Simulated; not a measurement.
# Lattice vibrations of Mo along high-symmetry lines

Mo, cubic, space group Im3̄m (No. 229), with a = 3.161 Å. The phonons were computed with PBE by density-functional perturbation theory on 4 × 4 × 4 wavevectors (a plane-wave cutoff of 420 eV and 24 × 24 × 24 k-points), at the computed lattice constants.

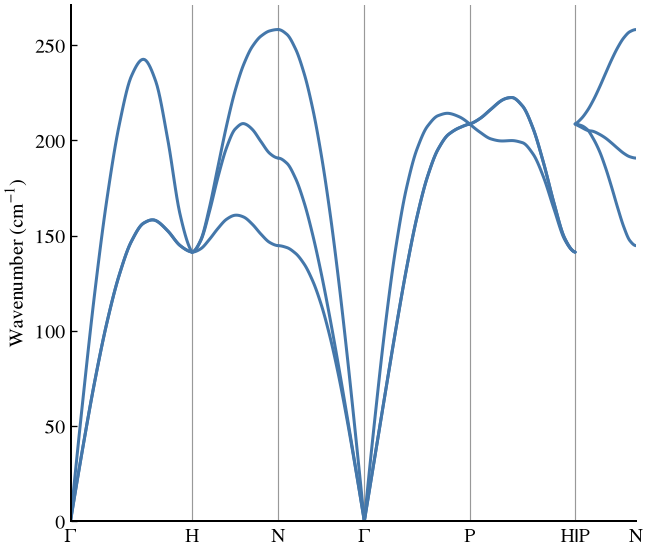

One atom in the primitive cell leaves just the three acoustic branches. The highest frequency on these lines is 258 cm⁻¹, at N. Along Γ–H, for example, the two lowest branches coincide: they are the transverse acoustic pair, which reaches 141 cm⁻¹ at H. The slopes of the acoustic branches next to Γ give speeds of sound towards H of 3.6 km/s for the two transverse waves and 5.9 km/s for the longitudinal one.

Measured cost: 5.3 min on 4 threads of Intel Xeon Platinum 8259CL at 2.50GHz (Skylake/Cascade Lake), shared host (DFPT phonons, PBE, Mo, 1 atom, k-mesh 24×24×24, cutoff 420 eV, q-mesh 4×4×4).
